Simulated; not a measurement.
# CaAl2SiO6 (C2): the host for defect calculations, part 2 of 4

Aim: the runs on the perfect crystal CaAl2SiO6 (C2) that a defect calculation needs first.

Plane-wave PAW DFT, PBEsol; relaxation of the host's cell and atoms; PAW set soft_1 (the session's first sound run).

So far: The starting structure; Host cell relaxation.

## 3. Dielectric tensors of the host

The response to a uniform electric field gives the electronic dielectric tensor.

This step: plane-wave PAW DFPT, PBEsol; dielectric tensors, Born charges and zone-centre modes of the host; PAW set soft_1.

eps/input.yaml

```yaml
crystal:
  lattice:
    - [4.8125973616, -4.3113314834, 0.0068615684]
    - [4.8125973616, 4.3113314834, 0.0068615684]
    - [-1.4568410419, 0.0, 5.072811741]
  atoms:
    - { symbol: Ca, position: [0.3118398546, 0.6881601454, 0.0] }
    - { symbol: Ca, position: [0.6880770581, 0.3119229419, 0.5] }
    - { symbol: Al, position: [0.3848771246, 0.1853066669, 0.96238049] }
    - { symbol: Al, position: [0.8146933331, 0.6151228754, 0.03761951] }
    - { symbol: Al, position: [0.9112236237, 0.0887763763, 0.0] }
    - { symbol: Al, position: [0.0898031068, 0.9101968932, 0.5] }
    - { symbol: Si, position: [0.6130533011, 0.8055639368, 0.5329712855] }
    - { symbol: Si, position: [0.1944360632, 0.3869466989, 0.4670287145] }
    - { symbol: O, position: [0.1788532455, 0.0118181965, 0.863368191] }
    - { symbol: O, position: [0.6437688049, 0.1002924557, 0.0750292823] }
    - { symbol: O, position: [0.3732243045, 0.3429620597, 0.7238749401] }
    - { symbol: O, position: [0.9881818035, 0.8211467545, 0.136631809] }
    - { symbol: O, position: [0.8997075443, 0.3562311951, 0.9249707177] }
    - { symbol: O, position: [0.6570379403, 0.6267756955, 0.2761250599] }
    - { symbol: O, position: [0.8049743813, 0.9696755135, 0.6175136141] }
    - { symbol: O, position: [0.3733509694, 0.9048606044, 0.4438349097] }
    - { symbol: O, position: [0.6187650259, 0.6713323669, 0.7643368684] }
    - { symbol: O, position: [0.0303244865, 0.1950256187, 0.3824863859] }
    - { symbol: O, position: [0.0951393956, 0.6266490306, 0.5561650903] }
    - { symbol: O, position: [0.3286676331, 0.3812349741, 0.2356631316] }
basis:
  ecutwfc: 420
hamiltonian:
  xc: pbesol
  pseudopotentials: { kind: paw, paw: { folder: soft_1 }, xc_functional: pbe }
kpoints:
  mp_grid: { grid: [4, 4, 5] }
scf:
  occupations: { method: fixed }
  max_iter: 100
phonons:
  method: dfpt
  dielectric: true
  rigid_motions: translations
```

The run is started by

```sh
> dft run input.yaml --threads 4 --pin off --max-ram 15073MiB --backend cpu --events-out ev --progress --plain --runs-dir out
```

Numbers of over 12 decimals in the logs are rounded to 6 here.

The log of the run:

```text
[...]
Crystal: 20 atoms, lattice volume = 210.595 Å³
Basis set: ecut = 420 eV, 4125 PW (Γ), exchange–correlation on 90×90×72 points (8 copies of the dense FFT grid, shifted against one another)
Bands: 76, of which v1, the nominal top of the filled ones, is band 56 counted from 1 (55 counted from 0)
Symmetry: 2 space group operations
k-points: 42 of 80 (irreducible under 1 space group operation, time reversal used)
[...]
SCF iter   1: F=—  HF=-13698.702421 eV  |F-HF|=—  |Δ(HF+E_count)|=         —  Δρ=9.19e-2  dr2=2.59e1  ethr=3.10e-3  ⟨swp⟩=7.4  Hψ=13162  notcnv=0  defer=679
[...]
SCF iter  14: F=-13689.798292 eV  HF=-13689.798292 eV  |F-HF|=1.82e-12  |Δ(HF+E_count)|=  1.82e-11  Δρ=6.83e-8  dr2=8.38e-12  ethr=1.00e-12  ⟨swp⟩=20.7  Hψ=27459  notcnv=0
SCF 1 converged in 14 iterations: F = -13689.798292 eV  dr2 = 8.38e-12
[...]
NSCF: frozen V_eff on 7 k-points
DFPT response loops at Γ: preconditioner auto → Resta (q_TF=auto, 2.456 Å⁻¹)  ε∞=3.6 (no band partly filled); β = 1.00, the filter's whole step (`scf.mixing.beta` (0.50) is not read by the response loops at its default; [...]
SCF converged after 14 iterations
Free energy (F): -13689.798292 eV
[...]
Internal energy: -13689.798292 eV  (E = F + TS)
E sigma→0 (E₀):  -13689.798292 eV
Fermi energy:    6.660268 eV
[...]
--- Band table (eV; the first three rows and the last of 42) ---
[...]
[... further k-points left out ...]
--- Phonons (Γ-DFPT): 36 representative perturbations + reference, on 42 of 80 k-points (Σ response iterations 144) ---
  k mesh reduced under 1 symmetry operation, with k and −k counted as one. Each operation leaves every solved perturbation unchanged. A smaller set is not considered because the run solves the response to a homogeneous field
  ASR residual: 3.605e-4 → 0.000e0 eV/Å²; symmetrization residual: 3.307e-6 eV/Å²
  ASR residual per site (eV/Å²): 2.66e-5 3.30e-5 2.86e-5 2.86e-5 4.86e-5 3.60e-4 2.01e-5 2.01e-5 5.37e-5 6.99e-5 2.17e-5 5.37e-5 6.99e-5 2.17e-5 5.19e-5 5.69e-5 2.02e-5 5.19e-5 5.69e-5 2.02e-5
  Γ frequencies (cm⁻¹): 0.00 0.00 0.00 132.27 150.85 158.90 187.19 192.15 194.44 202.63 206.06 234.70 237.99 249.76 256.09 277.45 282.42 284.08 286.57 300.03 303.12 316.04 325.81 337.52 349.04 352.85 360.67 365.50 376.47 388.82 399.77 405.30 409.51 429.06 [...]
  ε∞ (high-frequency dielectric tensor):
        3.173033    -0.000000     0.048477
       -0.000000     3.190242    -0.000000
        0.048477    -0.000000     3.265569
  ε⁰ (static dielectric tensor: ions relaxed, cell fixed):
        9.519085    -0.000000    -0.014291
       -0.000000     8.937538    -0.000000
       -0.014291    -0.000000     9.959344
  ε⁰ − ε∞ (ionic part):
        6.346052    -0.000000    -0.062768
       -0.000000     5.747296    -0.000000
       -0.062768    -0.000000     6.693775
  softest optical mode at Γ: 132.27 cm⁻¹; the repairs (sum rule, projections) moved no ω² at Γ by more than (2.69 cm⁻¹)²
  Born effective charges Z* (e; rows j = field, columns β = displacement):
    site 0:
         2.30246   -0.00000    0.05356
        -0.00000    2.44269   -0.00000
         0.01428   -0.00000    2.58284
    site 1:
         2.26629   -0.00000    0.09019
        -0.00000    2.50996   -0.00000
         0.06784   -0.00000    2.54260
    site 2:
         2.57837   -0.20072    0.05284
         0.01628    2.68187    0.01525
         0.05496    0.02716    2.84393
    site 3:
         2.57837    0.20072    0.05284
        -0.01628    2.68187   -0.01525
         0.05496   -0.02716    2.84393
    site 4:
         3.02016   -0.00000    0.03883
         0.00000    3.08447   -0.00000
        -0.06422   -0.00000    3.04463
    site 5:
         3.19421    0.00000   -0.12962
         0.00000    3.17782   -0.00000
        -0.02523   -0.00000    2.98167
    site 6:
         3.18740   -0.17756    0.06425
        -0.07432    3.06129   -0.04975
         0.08174    0.01382    3.25460
    site 7:
         3.18740    0.17756    0.06425
         0.07432    3.06129    0.04975
         0.08174   -0.01382    3.25460
    site 8:
        -2.01246    0.17097   -0.08759
         0.06543   -1.84998   -0.12042
        -0.06041   -0.05140   -1.91970
    site 9:
        -1.82322    0.37740   -0.10341
         0.35328   -2.03400   -0.05690
        -0.10395   -0.09284   -1.90830
    site 10:
        -1.59584   -0.07477    0.10809
[...]
site 11:
[...]
site 12:
[...]
site 13:
[...]
site 14:
[...]
site 15:
[...]
site 16:
[...]
site 17:
[...]
site 18:
[...]
site 19:
[...]
Z* charge neutrality: 9.356e-6 e pre-enforcement
  k-mesh period / interband length: 26.4 Å / 1.24 Å = 21.23 at k = (0.0000, 0.0000, 0.0000), direct gap 4.683 eV — 14 or more, which is no proof of convergence
  optical modes at Γ without the LO–TO term, one row a degenerate level:
      ω (cm⁻¹)  modes    IR ((D/Å)²/amu)
[...]
optical modes at Γ + LO–TO along q̂ = [1.0000, 0.0000, 0.0000]:
      ω (cm⁻¹)  modes    IR ((D/Å)²/amu)
[...]
optical modes at Γ + LO–TO along q̂ = [0.0000, 1.0000, 0.0000]:
      ω (cm⁻¹)  modes    IR ((D/Å)²/amu)
[...]
optical modes at Γ + LO–TO along q̂ = [0.0000, 0.0000, 1.0000]:
      ω (cm⁻¹)  modes    IR ((D/Å)²/amu)
[...]
746.16      1             5.0619
        755.17      1            18.0894
        820.46      1            34.8789
        840.67      1             8.6066
        867.79      1             0.6531
        902.38      1             0.0033
        923.96      1             7.2709
        948.17      1             8.5219
        949.88      1            12.0709
        977.40      1             4.1869
        981.12      1            17.8593
       1026.68      1            70.9367
```

The job ended after 21 min (4 threads of Arm Neoverse V1, shared host; peak memory 2.9 GiB).

In the SCF lines HF is the Harris–Foulkes energy and dr2 the Hartree energy of the density residual, in eV; the loop may stop once dr2 is under the threshold and the program's other checks hold. Hψ counts applications of the Hamiltonian.

Electronic dielectric tensor:

```
3.17 0.00 0.05
0.00 3.19 0.00
0.05 0.00 3.27
```

Static dielectric tensor:

```
 9.52  0.00 -0.01
 0.00  8.94  0.00
-0.01  0.00  9.96
```

The principal values of the electronic dielectric tensor are 3.15, 3.19 and 3.29. The principal values of the static dielectric tensor are 8.94, 9.52 and 9.96.

## 4. Primitive cell on a dense mesh

A dense mesh gives the host's converged energy, against which the supercell's sampling is tested.

This step: plane-wave PAW DFT, PBEsol; single point of the host's primitive cell on a dense mesh; PAW set soft_1.

dense/input.yaml, as its differences from eps/input.yaml of step 3:

```diff
@@ -28,2 +28,3 @@
   ecutwfc: 420
+  xc_grid: 2
 hamiltonian:
@@ -32,9 +33,5 @@
 kpoints:
-  mp_grid: { grid: [4, 4, 5] }
+  mp_grid: { grid: [5, 5, 6] }
 scf:
-  occupations: { method: fixed }
-  max_iter: 100
-phonons:
-  method: dfpt
-  dielectric: true
-  rigid_motions: translations
+  occupations: { method: fermi_dirac, width: 0.01 }
+  max_iter: 80
```

The log of the run:

```text
[...]
Crystal: 20 atoms, lattice volume = 210.595 Å³
Basis set: ecut = 420 eV, 4125 PW (Γ), exchange–correlation on 90×90×72 points (8 copies of the dense FFT grid, shifted against one another)
Bands: 76, of which v1, the nominal top of the filled ones, is band 56 counted from 1 (55 counted from 0)
Symmetry: 2 space group operations
[...]
k-points: 48 of 150 (time reversal used)
[...]
SCF iter   1: F=—  HF=-13698.701859 eV  |F-HF|=—  |Δ(HF+E_count)|=         —  Δρ=9.18e-2  dr2=2.63e1  ethr=3.10e-3  ⟨swp⟩=8.1  Hψ=18916  notcnv=0  defer=353
[...]
SCF iter  10: F=-13689.798355 eV  HF=-13689.798355 eV  |F-HF|=6.44e-9  |Δ(HF+E_count)|=   1.80e-7  Δρ=3.98e-6  dr2=3.11e-8  ethr=1.88e-10  ⟨swp⟩=13.9  Hψ=10077  notcnv=0
SCF 1 converged in 10 iterations: F = -13689.798355 eV  dr2 = 3.11e-8
[...]
SCF converged after 10 iterations
Free energy (F): -13689.798355 eV
[...]
Internal energy: -13689.798355 eV  (E = F + TS)
E sigma→0 (E₀):  -13689.798355 eV
Fermi energy:    8.990399 eV
[...]
```

Wall time 27 s (4 threads); peak memory 0.93 GiB; 1.8 min of CPU time.

## 5. Self-consistent run

This step: plane-wave PAW DFT, PBEsol; single point of the defect-free supercell, a test of its k-points; PAW set soft_1.

System of this step: CaAl2SiO6 (C2). Symmetry: C2, No. 5, monoclinic system. Conventional cell: a = 9.625 Å, b = 8.623 Å, c = 5.278 Å, α = 90.00°, β = 105.94°, γ = 90.00°. Nearest to Ca lie 8 O at 2.37 to 2.53 Å. Nearest to Ca lie 8 O at 2.36 to 2.52 Å. Al has 4 O at 1.73 to 1.78 Å nearest. Nearest to Al lie 6 O at 1.84 to 2.01 Å. Nearest to Al lie 6 O at 1.89 to 2.03 Å. Nearest to Si lie 4 O at 1.62 to 1.65 Å. Farther neighbours and most contacts between anions are not listed.

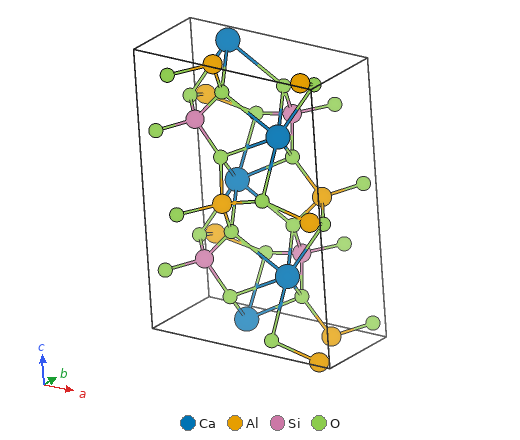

The cell of this step (calcium blue, aluminium orange, silicon pink, oxygen green). Some periodic images of atoms are drawn too.

pristine.sampling/input.yaml

```yaml
crystal:
  lattice:
    - [4.8125973616, -4.3113314834, 0.0068615684]
    - [4.8125973616, 4.3113314834, 0.0068615684]
    - [-2.9136820839, 0.0, 10.145623482]
  atoms:
    - { symbol: Ca, position: [0.3118398546, 0.6881601454, 0.0] }
    - { symbol: Ca, position: [0.6880770581, 0.3119229419, 0.25] }
    - { symbol: Al, position: [0.3848771246, 0.1853066669, 0.481190245] }
    - { symbol: Al, position: [0.8146933331, 0.6151228754, 0.018809755] }
    - { symbol: Al, position: [0.9112236237, 0.0887763763, 0.0] }
    - { symbol: Al, position: [0.0898031068, 0.9101968932, 0.25] }
    - { symbol: Si, position: [0.6130533011, 0.8055639368, 0.2664856427] }
    - { symbol: Si, position: [0.1944360632, 0.3869466989, 0.2335143572] }
    - { symbol: O, position: [0.1788532455, 0.0118181965, 0.4316840955] }
    - { symbol: O, position: [0.6437688049, 0.1002924557, 0.0375146412] }
    - { symbol: O, position: [0.3732243045, 0.3429620597, 0.36193747] }
    - { symbol: O, position: [0.9881818035, 0.8211467545, 0.0683159045] }
    - { symbol: O, position: [0.8997075443, 0.3562311951, 0.4624853588] }
    - { symbol: O, position: [0.6570379403, 0.6267756955, 0.13806253] }
    - { symbol: O, position: [0.8049743813, 0.9696755135, 0.3087568071] }
    - { symbol: O, position: [0.3733509694, 0.9048606044, 0.2219174548] }
    - { symbol: O, position: [0.6187650259, 0.6713323669, 0.3821684342] }
    - { symbol: O, position: [0.0303244865, 0.1950256187, 0.191243193] }
    - { symbol: O, position: [0.0951393956, 0.6266490306, 0.2780825452] }
    - { symbol: O, position: [0.3286676331, 0.3812349741, 0.1178315658] }
    - { symbol: Ca, position: [0.3118398546, 0.6881601454, 0.5] }
    - { symbol: Ca, position: [0.6880770581, 0.3119229419, 0.75] }
    - { symbol: Al, position: [0.3848771246, 0.1853066669, 0.981190245] }
    - { symbol: Al, position: [0.8146933331, 0.6151228754, 0.518809755] }
    - { symbol: Al, position: [0.9112236237, 0.0887763763, 0.5] }
    - { symbol: Al, position: [0.0898031068, 0.9101968932, 0.75] }
    - { symbol: Si, position: [0.6130533011, 0.8055639368, 0.7664856428] }
    - { symbol: Si, position: [0.1944360632, 0.3869466989, 0.7335143572] }
    - { symbol: O, position: [0.1788532455, 0.0118181965, 0.9316840955] }
    - { symbol: O, position: [0.6437688049, 0.1002924557, 0.5375146412] }
    - { symbol: O, position: [0.3732243045, 0.3429620597, 0.86193747] }
    - { symbol: O, position: [0.9881818035, 0.8211467545, 0.5683159045] }
    - { symbol: O, position: [0.8997075443, 0.3562311951, 0.9624853588] }
    - { symbol: O, position: [0.6570379403, 0.6267756955, 0.63806253] }
    - { symbol: O, position: [0.8049743813, 0.9696755135, 0.808756807] }
    - { symbol: O, position: [0.3733509694, 0.9048606044, 0.7219174548] }
    - { symbol: O, position: [0.6187650259, 0.6713323669, 0.8821684342] }
    - { symbol: O, position: [0.0303244865, 0.1950256187, 0.691243193] }
    - { symbol: O, position: [0.0951393956, 0.6266490306, 0.7780825452] }
    - { symbol: O, position: [0.3286676331, 0.3812349741, 0.6178315658] }
basis:
  ecutwfc: 420
  xc_grid: 2
hamiltonian:
  xc: pbesol
  pseudopotentials: { kind: paw, paw: { folder: soft_1 }, xc_functional: pbe }
kpoints:
  mp_grid: { grid: [1, 1, 1], shift: [0.25, 0.25, 0.25] }
scf:
  occupations: { method: fermi_dirac, width: 0.01 }
  max_iter: 80
```

The log of the run:

```text
[...]
Crystal: 40 atoms, lattice volume = 421.189 Å³
Basis set: ecut = 420 eV, 8233 PW (Γ), exchange–correlation on 90×90×144 points (8 copies of the dense FFT grid, shifted against one another)
Bands: 152, of which v1, the nominal top of the filled ones, is band 112 counted from 1 (111 counted from 0)
Symmetry: 4 space group operations
[...]
k-points: 1
[...]
SCF iter   1: F=—  HF=-27397.329610 eV  |F-HF|=—  |Δ(HF+E_count)|=         —  Δρ=9.19e-2  dr2=5.21e1  ethr=3.10e-3  ⟨swp⟩=8.0  Hψ=770  notcnv=0  defer=18
[...]
SCF iter  10: F=-27379.511388 eV  HF=-27379.511388 eV  |F-HF|=1.43e-8  |Δ(HF+E_count)|=   3.61e-7  Δρ=3.94e-6  dr2=5.96e-8  ethr=1.88e-10  ⟨swp⟩=3.0  Hψ=257  notcnv=0
SCF 1 converged in 10 iterations: F = -27379.511388 eV  dr2 = 5.96e-8
[...]
SCF converged after 10 iterations
Free energy (F): -27379.511388 eV
[...]
Internal energy: -27379.511388 eV  (E = F + TS)
E sigma→0 (E₀):  -27379.511388 eV
Fermi energy:    9.536293 eV
[...]
```

Run time: 3.5 s. Hardware: 4 threads; peak memory 0.65 GiB; 13 s of CPU time.

This step gave:

```yaml
energy_over_dense_mesh: 0.002133 eV/atom
```

(Part 2 of 4 ends here.)

[Logs are printed without paths, hosts, clocks, repeated set-up lines and the standing remarks that a program may print on its own settings, such as how far it seeks lower states.]

[Hosts, paths, dates, database ids (printed as entryN), source tags and the programs' standing remarks are cut or masked in the printed files.]

[Runs of the host that timed out are not shown.]

[For some hosts the program warned that the k-mesh of the response run may be too coarse for force constants and the static dielectric constant; such warnings are not always shown.]
